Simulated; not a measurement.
# LaRh₃B₂: electrical resistivity against temperature

LaRh₃B₂, hexagonal, space group P6/mmm (No. 191); a = 5.438 Å and c = 3.127 Å. Computed with PBEsol: phonons by linear response on 3 × 3 × 4 wavevectors and couplings interpolated to a 12 × 12 × 16 mesh, at the computed lattice constants.

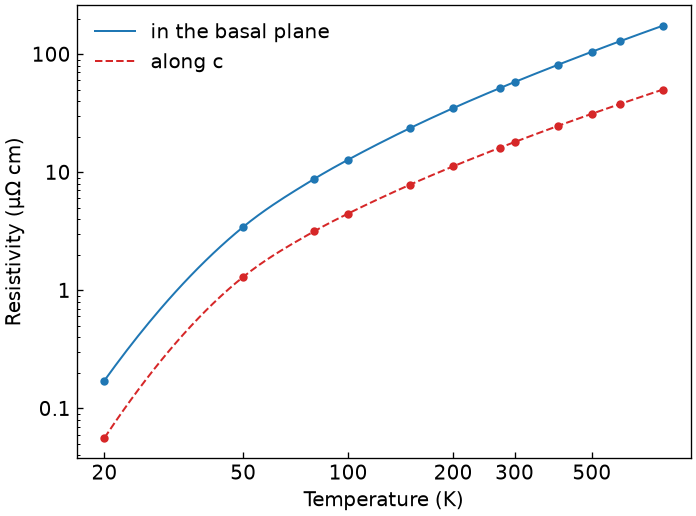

At 300 K scattering by phonons gives 58.0 μΩ cm in the basal plane and 18.0 μΩ cm along c. Between the two finest meshes of electron states the mean over directions at 300 K still changes by 9 %. Impurities, defects and surfaces, which add to the resistivity of a real sample, are left out.

The run (DFPT phonons and electron-phonon coupling, PBEsol, LaB2Rh3, 6 atoms, k-mesh 9×9×12, cutoff 420 eV, q-mesh 3×3×4, dense mesh 12×12×16) took 2.1 min on 1 × NVIDIA GB200 with 16 threads of Arm Neoverse V2, shared host.
